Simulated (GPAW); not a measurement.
System: CdAu.

```yaml
crystal:
  lattice:
    - [3.32000, 0.00000, 0.00000]
    - [0.00000, 3.32000, 0.00000]
    - [0.00000, 0.00000, 3.32000]
  atoms:
    - { symbol: Au, position: [0.00000, 0.00000, 0.00000] }
    - { symbol: Cd, position: [0.50000, 0.50000, 0.50000] }
```

Space group Pm-3m; computed pressure about 7 GPa in this cell.

The calculation used GPAW, Kohn-Sham DFT of a periodic cell, PBE, GPAW PAW data sets (gpaw-data 1.2.1).

**Predict the valence pseudo-density and electron localisation function between the atoms.**

Cd–Au (2.88 Å): ρ is about 0.26 e/Å³ halfway; the ELF is about 0.20 at the midpoint; no shared electron pair shows on this line.

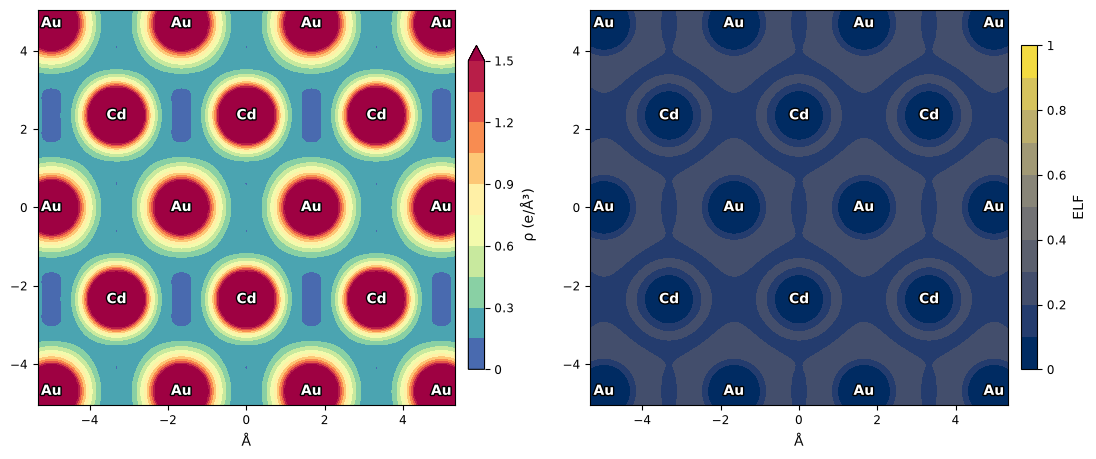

Computed valence pseudo-density and electron localisation function on the (110) plane of the conventional cell, in this order. 

In a PAW calculation such maps are meaningful between the atoms, not at the nuclei.

The PBE single point behind this (2 atoms in its input) took 8.8 s on one thread of AMD EPYC 9R45 (Zen 5). The host was shared with other jobs.
